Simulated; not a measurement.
## Geometry relaxation of H2

The run: geometry relaxation of H2. Method and program: RKS PBE0-D4/def2-TZVP.

Figures and captions count atoms from 1; the log counts them from 0 in places.

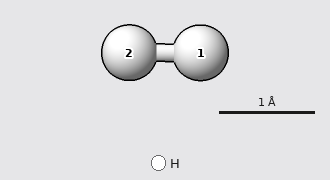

*The input geometry (ball-and-stick view, seen on its broad side; atoms are numbered from 1 in the order of the input).*

Bond lengths as drawn: H–H 0.75 Å.

### Input file
```yaml
crystal:
  periodic: [false, false, false]
  atoms:
    - {symbol: H, position_ang: [0.919456, -2.622705, -0.682655]}
    - {symbol: H, position_ang: [1.204629, -2.199332, -0.135416]}
basis:
  gaussian: {orbitals: def2-TZVP}
hamiltonian: {xc: pbe0, dispersion: d4}
relax: {f_tol: 0.005, max_steps: 200}
```

Run as:
```bash
dft run in.yaml --threads 8 --pin off --events-out ev --progress --plain --max-ram 19148MiB
```

### Output
```
Functional definition: PBE0
  name "PBE0"
  cite "Adamo & Barone, J. Chem. Phys. 110, 6158 (1999) doi:10.1063/1.478522"
  cite "Perdew, Burke & Ernzerhof, Phys. Rev. Lett. 77, 3865 (1996) doi:10.1103/PhysRevLett.77.3865"
  parent pbe
  parameter a = 0.25
  parameter kappa = 0.804
  parameter beta = 0.06672455060314922
  exchange = (1 - a)*pbe_x(kappa = kappa, mu = beta*pi^2/3) + a*exact_x
  correlation = pbe_c(beta = beta)
88 factors; their error is unknown
mean field evaluation 1: about -31.7048 eV, gradient 5.0e0 eV
mean field evaluation 2: about -31.7887 eV, gradient 7.3e-1 eV
mean field evaluation 4: about -31.7886 eV, gradient 6.0e-2 eV
mean field evaluation 8: about -31.7886 eV, gradient 1.7e-5 eV
mean field -31.78856176 eV, -1.1682080975 hartree, gradient 1.7e-5 eV, S^2 0.000000; 0 other end points of the search recorded, 0 dependent functions left out
the calculation of the forces begins
reference -31.78857763 eV, -1.1682086810 hartree; 1, 1 occupied and 11, 11 virtual orbitals, 88 factors
relax step   1: F+E_penalty+E_count = -31.79016907 eV  Δ(F+E_penalty+E_count) = +0.000e0 eV  max|allowed force component| = 5.876e-2 eV/Å  Δτ_max = 0.0000 Å  (15 SCF iters, accepted)
these checks for a lower state are left out or cut short: starts, cluster_reference, orbital_swaps, neighbouring_geometries, increment
88 factors; their error is unknown
mean field evaluation 16: about -31.7887 eV, gradient 9.0e-6 eV
mean field -31.78865270 eV, -1.1682114396 hartree, gradient 9.0e-6 eV, S^2 0.000000; 0 other end points of the search recorded, 0 dependent functions left out
the calculation of the forces begins
reference -31.78866856 eV, -1.1682120225 hartree; 1, 1 occupied and 11, 11 virtual orbitals, 88 factors
relax step   2: F+E_penalty+E_count = -31.79025925 eV  Δ(F+E_penalty+E_count) = -9.019e-5 eV  max|allowed force component| = 1.290e-3 eV/Å  Δτ_max = 0.0011 Å  (14 SCF iters, accepted)
88 factors; their error is unknown
mean field -31.78865270 eV, -1.1682114396 hartree, gradient 9.1e-6 eV, S^2 0.000000; 1 other end points of the search recorded, 0 dependent functions left out
the calculation of the forces begins
reference -31.78866856 eV, -1.1682120225 hartree; 1, 1 occupied and 11, 11 virtual orbitals, 88 factors
Total energy: -31.79027512 eV, -1.1682710624 hartree
Atom 0 at     0.919874    -2.622085    -0.681854 Å, force     0.000672     0.000998     0.001290 eV/Å
Atom 1 at     1.204211    -2.199952    -0.136217 Å, force    -0.000672    -0.000998    -0.001290 eV/Å
Dipole moment:     0.000000     0.000000     0.000000 e Å
```

### Trajectory as extended XYZ (Å, eV, eV/Å), 2 frames, from step=1 to step=2
```
2
Properties=species:S:1:pos:R:3:forces:R:3 step=1 energy=-31.79017
H     0.9195   -2.6227   -0.6827    0.0306   0.0455   0.0588
H     1.2046   -2.1993   -0.1354   -0.0306  -0.0455  -0.0588
2
Properties=species:S:1:pos:R:3:forces:R:3 step=2 energy=-31.79026
H     0.9199   -2.6221   -0.6819    0.0007   0.0010   0.0013
H     1.2042   -2.2000   -0.1362   -0.0007  -0.0010  -0.0013
```

### Results in brief

```json
{"quantity": "outcome", "value": "converged"}
{"quantity": "total energy", "value": "−31.7903 eV"}
{"quantity": "mean-field energy", "value": "−31.7887 eV"}
{"quantity": "dispersion energy", "value": "−0.0016 eV"}
{"quantity": "SCF solution under orbital rotations", "value": "stable"}
{"quantity": "largest force (length of the vector) at the end", "value": "0.002 eV/Å"}
{"quantity": "dipole moment", "value": "0.00 D"}
{"quantity": "hardware", "value": "8 threads of Arm Neoverse V1, 23 GiB of memory available, shared host"}
{"quantity": "peak memory", "value": "0.56 GiB"}
```

The PBE0-D4/def2-TZVP relaxation behind this (2 atoms in its input) took 0.15 s (wall time) on 8 threads of Arm Neoverse V1. The machine was shared, and the program was a development build.
